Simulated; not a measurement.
**BN (triplet): correlated methods under varied settings at distance B1–N2 = 1.167 Å**

Aim: run BN (triplet) at one geometry under a spread of methods and options, and see what each costs and gives.

Computed with an electronic-structure code, Gaussian basis. Level: the settings change from run to run.

12 further runs of the same task are left out: 11 that didn't finish, 1 set aside as unsound or not needed.

### 1 What is computed

The geometry derives from a PBE0/def2-TZVP stationary point (not a proven minimum). One bond is set to the value named and the two fragments are kept rigid.

2 atoms, charge 0, spin multiplicity 3.

Atoms are counted from 1 here; the program's logs count them from 0.

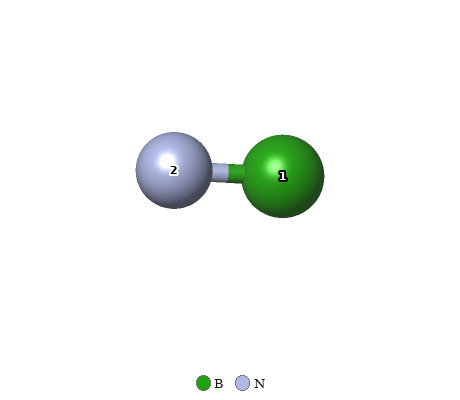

The structure; boron green, nitrogen light blue; atoms are numbered from 1 in the order of the file.

### 2 CASCI(4,8)/6-31G

Contents of in.yaml:

```yaml
crystal:
  periodic: [false, false, false]
  atoms:
    - {symbol: B, position_ang: [0.000000, 0.000000, 0.000000]}
    - {symbol: N, position_ang: [0.000000, 0.000000, 1.167000]}
basis:
  gaussian: {orbitals: 6-31G}
magnetization: {spin_polarized: false, initial_magnetization: 2}
correlation: {active_space: {window: {electrons: 4, orbitals: 8}, fixed_orbitals: true}}
scf: {lower_state_search: full}
output: {forces: true}
```

Run with:

```console
> dft run in.yaml --threads 1 --pin off --events-out ev --progress --plain --max-ram 2393MiB
```

Standard output:

```text
Functional definition: HF
  name "HF"
  cite "Fock, Z. Phys. 61, 126 (1930) doi:10.1007/BF01340294"
  parent pbe
  exchange = exact_x
  correlation = 0
258 factors; integrals over basis functions are off by at most 1.1e-4 eV
mean field evaluation 1: about -2145.6209 eV, gradient 1.9e1 eV
mean field evaluation 2: about -2145.6257 eV, gradient 1.9e1 eV
mean field evaluation 4: about -2147.3051 eV, gradient 4.4e0 eV
mean field evaluation 8: about -2147.5077 eV, gradient 7.2e-2 eV
mean field evaluation 16: about -2147.3287 eV, gradient 5.0e0 eV
mean field evaluation 32: about -2146.9146 eV, gradient 3.7e-2 eV
mean field evaluation 64: about -2147.4218 eV, gradient 1.4e0 eV
mean field evaluation 96: about -2090.6038 eV, gradient 7.9e1 eV
mean field evaluation 128: about -2147.3913 eV, gradient 2.6e0 eV
mean field evaluation 160: about -2147.5077 eV, gradient 4.1e-6 eV
mean field -2147.50767457 eV, -78.9194514074 hartree, gradient 2.5e-6 eV, S^2 2.000000; 17 other end points of the search recorded, 0 dependent functions left out
reference -2147.50767457 eV, -78.9194514074 hartree; 7, 5 occupied and 11, 13 virtual orbitals, 258 factors
state -2148.35847923 eV, -78.9507179021 hartree
the calculation of the forces begins
Total energy: -2148.35847923 eV, -78.9507179021 hartree
Atom 0 at     0.000000     0.000000     0.000000 Å, force     0.000000     0.000000   -15.813781 eV/Å
Atom 1 at     0.000000     0.000000     1.167000 Å, force    -0.000000     0.000000    15.813781 eV/Å
Dipole moment:    -0.000000    -0.000000    -0.428878 e Å
```

Run time: 0.27 s. Hardware: 1 thread of Arm Neoverse V2, shared host.

From the report: 192 determinants; active occupations 1.94, 1.00, 0.99, 0.05, 0.01, 0.00, 0.00, 0.00.

### 3 BCCD(T) on UHF/6-31G

Contents of in.yaml:

```yaml
crystal:
  periodic: [false, false, false]
  atoms:
    - {symbol: B, position_ang: [0.000000, 0.000000, 0.000000]}
    - {symbol: N, position_ang: [0.000000, 0.000000, 1.167000]}
basis:
  gaussian: {orbitals: 6-31G}
magnetization: {spin_polarized: true, initial_magnetization: 2}
correlation: {method: bccd_t, electrons: outside_noble_gas}
output: {forces: true}
```

The command is unchanged.

Standard output (excerpt; [...] marks lines left out):

```text
Functional definition: HF
  name "HF"
  cite "Fock, Z. Phys. 61, 126 (1930) doi:10.1007/BF01340294"
  parent pbe
[...]
258 factors; integrals over basis functions are off by at most 1.1e-4 eV
[...]
mean field -2147.56573366 eV, -78.9215850398 hartree, gradient 1.1e-6 eV, S^2 2.025891; 11 other end points of the search recorded, 0 dependent functions left out
determinant -2147.56573366 eV, -78.9215850398 hartree, with singles and doubles -2150.99993960 eV, -79.0477897801 hartree
determinant -2146.95682729 eV, -78.8992081432 hartree, with singles and doubles -2150.81833129 eV, -79.0411157977 hartree
determinant -2145.07303332 eV, -78.8299799919 hartree, with singles and doubles -2147.99960264 eV, -78.9375294307 hartree
determinant -2140.40931407 eV, -78.6585914704 hartree, with singles and doubles -2143.44527978 eV, -78.7701611527 hartree
determinant -2147.56573366 eV, -78.9215850398 hartree, with singles and doubles -2151.00247174 eV, -79.0478828347 hartree
determinant -2146.95682729 eV, -78.8992081432 hartree, with singles and doubles -2150.81907082 eV, -79.0411429750 hartree
2 core orbitals not correlated: weight in the atoms' cores, before any rotation towards them, 1.000 or more for the frozen orbitals, at most 0.000 for the correlated occupied ones
reference -2147.56573366 eV, -78.9215850398 hartree; 5, 3 occupied and 11, 13 virtual orbitals, 258 factors
second order -3.01594622 eV of doubles, -0.00000000 eV of singles
cycle   1  -3.41555909 eV  change    2.1e-2 eV  update   1.5e-2
[...]
cycle  14  -3.41196062 eV  change   -8.5e-8 eV  update   2.2e-7
perturbative correction -0.11945226 eV, -0.0043897895 hartree
[...]
Total energy: -2151.09714654 eV, -79.0513620695 hartree
Atom 0 at     0.000000     0.000000     0.000000 Å, force     0.000000     0.000000   -17.235754 eV/Å
Atom 1 at     0.000000     0.000000     1.167000 Å, force    -0.000000    -0.000000    17.235754 eV/Å
Dipole moment:    -0.000000    -0.000000    -0.388052 e Å
```

Wall time 0.87 s (1 thread of Arm Neoverse V2, shared host).

From the report: ⟨S²⟩ of the determinant 2.026 (pure triplet: 2.00); correlation -3.5314 eV; largest double amplitude 0.09.

### 4 BCCD(T) on UHF/def2-SVPD

in.yaml: that of step 3 with these lines changed.

```diff
@@ -6,5 +6,5 @@
 basis:
-  gaussian: {orbitals: 6-31G}
+  gaussian: {orbitals: def2-SVPD}
 magnetization: {spin_polarized: true, initial_magnetization: 2}
 correlation: {method: bccd_t, electrons: outside_noble_gas}
-output: {forces: true}
+scf: {lower_state_search: light}
```

Launched as before.

Standard output (excerpt; [...] marks lines left out):

```text
Functional definition: HF
  name "HF"
  cite "Fock, Z. Phys. 61, 126 (1930) doi:10.1007/BF01340294"
  parent pbe
[...]
393 factors; integrals over basis functions are off by at most 1.1e-3 eV
[...]
mean field -2147.04578517 eV, -78.9024772852 hartree, gradient 1.7e-6 eV, S^2 2.018820; 14 other end points of the search recorded, 0 dependent functions left out
determinant -2147.04578517 eV, -78.9024772852 hartree, with singles and doubles -2152.29016977 eV, -79.0952048644 hartree
determinant -2146.32247701 eV, -78.8758962006 hartree, with singles and doubles -2151.86249955 eV, -79.0794882737 hartree
determinant -2144.67709539 eV, -78.8154295413 hartree, with singles and doubles -2149.55707676 eV, -78.9947655486 hartree
determinant -2139.75636980 eV, -78.6345962111 hartree, with singles and doubles -2144.60462632 eV, -78.8127663522 hartree
determinant -2147.04578517 eV, -78.9024772852 hartree, with singles and doubles -2152.30168339 eV, -79.0956279822 hartree
determinant -2146.32247701 eV, -78.8758962006 hartree, with singles and doubles -2151.86950094 eV, -79.0797455699 hartree
2 core orbitals not correlated: weight in the atoms' cores, before any rotation towards them, 1.000 or more for the frozen orbitals, at most 0.000 for the correlated occupied ones
reference -2147.04578517 eV, -78.9024772852 hartree; 5, 3 occupied and 33, 35 virtual orbitals, 393 factors
second order -4.71130695 eV of doubles, -0.00000000 eV of singles
cycle   1  -5.23717648 eV  change    1.9e-2 eV  update   1.1e-2
[...]
cycle  10  -5.23759711 eV  change    4.2e-6 eV  update   7.5e-6
perturbative correction -0.20687556 eV, -0.0076025367 hartree
Total energy: -2152.49025785 eV, -79.1025579656 hartree
```

It took 2.6 s on 1 thread of Arm Neoverse V2, shared host.

From the report: ⟨S²⟩ of the determinant 2.019 (pure triplet: 2.00); correlation -5.4445 eV; largest double amplitude 0.05.

### 5 CISD/aug-cc-pVDZ

Contents of in.yaml:

```yaml
crystal:
  periodic: [false, false, false]
  atoms:
    - {symbol: B, position_ang: [0.000000, 0.000000, 0.000000]}
    - {symbol: N, position_ang: [0.000000, 0.000000, 1.167000]}
basis:
  gaussian: {orbitals: aug-cc-pVDZ}
magnetization: {spin_polarized: false, initial_magnetization: 2}
correlation: {active_space: {ras: {orbitals: [3, 2, 39], electrons: 8, max_holes: 2, max_particles: 2}, fixed_orbitals: true}}
accuracy: high
```

The command is unchanged.

Standard output:

```text
Functional definition: HF
  name "HF"
  cite "Fock, Z. Phys. 61, 126 (1930) doi:10.1007/BF01340294"
  parent pbe
  exchange = exact_x
  correlation = 0
800 factors; integrals over basis functions are off by at most 2.7e-9 eV
mean field evaluation 1: about -2146.8996 eV, gradient 2.2e1 eV
mean field evaluation 2: about -2146.9000 eV, gradient 2.2e1 eV
mean field evaluation 4: about -2148.7294 eV, gradient 4.7e0 eV
mean field evaluation 8: about -2148.9448 eV, gradient 1.5e-1 eV
mean field evaluation 16: about -2145.9101 eV, gradient 6.5e0 eV
mean field evaluation 32: about -2148.9450 eV, gradient 1.0e-7 eV
mean field evaluation 64: about -2146.6954 eV, gradient 9.6e-1 eV
mean field evaluation 96: about -2146.9002 eV, gradient 2.2e1 eV
mean field -2148.94499491 eV, -78.9722719558 hartree, gradient 6.8e-9 eV, S^2 2.000000; 12 other end points of the search recorded, 0 dependent functions left out
reference -2148.94499491 eV, -78.9722719558 hartree; 7, 5 occupied and 39, 41 virtual orbitals, 800 factors
state -2154.01711358 eV, -79.1586688787 hartree
Total energy: -2154.01711358 eV, -79.1586688787 hartree
```

It took 2.2 s on 1 thread of Arm Neoverse V2, shared host.

From the report: 32,542 determinants.

### 6 MRCISD+Q(6,5)/6-31G

Contents of in.yaml:

```yaml
crystal:
  periodic: [false, false, false]
  atoms:
    - {symbol: B, position_ang: [0.000000, 0.000000, 0.000000]}
    - {symbol: N, position_ang: [0.000000, 0.000000, 1.167000]}
basis:
  gaussian: {orbitals: 6-31G, fitting: {mean_field: def2-universal-jkfit}}
magnetization: {spin_polarized: false, initial_magnetization: 2}
correlation: {method: fic_mrcisd_q, electrons: outside_noble_gas, active_space: {window: {electrons: 6, orbitals: 5}}}
```

The command is unchanged.

Standard output (excerpt; [...] marks lines left out):

```text
Functional definition: HF
  name "HF"
  cite "Fock, Z. Phys. 61, 126 (1930) doi:10.1007/BF01340294"
  parent pbe
[...]
152 factors; integrals over basis functions are off by at most 3.2e-3 eV
[...]
mean field -2147.50709240 eV, -78.9194300131 hartree, gradient 1.9e-6 eV, S^2 2.000000; 12 other end points of the search recorded, 0 dependent functions left out
reference -2147.50709240 eV, -78.9194300131 hartree; 7, 5 occupied and 11, 13 virtual orbitals, 152 factors
state -2148.32032388 eV, -78.9493157189 hartree
contracted CI cycle   1: correlation 0.00000000 eV, 0.0000000000 hartree, residual 1.36e1 eV
contracted CI cycle   2: correlation -2.47861874 eV, -0.0910875587 hartree, residual 2.86e0 eV
contracted CI cycle   3: correlation -2.61519743 eV, -0.0961067329 hartree, residual 7.47e-1 eV
contracted CI cycle   4: correlation -2.62636081 eV, -0.0965169796 hartree, residual 2.14e-1 eV
contracted CI cycle   5: correlation -2.62735321 eV, -0.0965534496 hartree, residual 6.21e-2 eV
contracted CI cycle   6: correlation -2.62743199 eV, -0.0965563448 hartree, residual 2.04e-2 eV
contracted CI cycle   7: correlation -2.62744013 eV, -0.0965566439 hartree, residual 6.59e-3 eV
contracted CI cycle   8: correlation -2.62744100 eV, -0.0965566756 hartree, residual 2.22e-3 eV
contracted CI cycle   9: correlation -2.62744110 eV, -0.0965566794 hartree, residual 7.26e-4 eV
state -2148.32032388 eV, -78.9493157189 hartree; corrected -2151.07583516 eV, -79.0505788904 hartree
Total energy: -2151.07583516 eV, -79.0505788904 hartree
```

Run time: 0.57 s. Hardware: 1 thread of Arm Neoverse V2, shared host.

From the report: 24 determinants; active occupations 1.99, 1.94, 1.00, 1.00, 0.07.

[end of part 1 of 2]
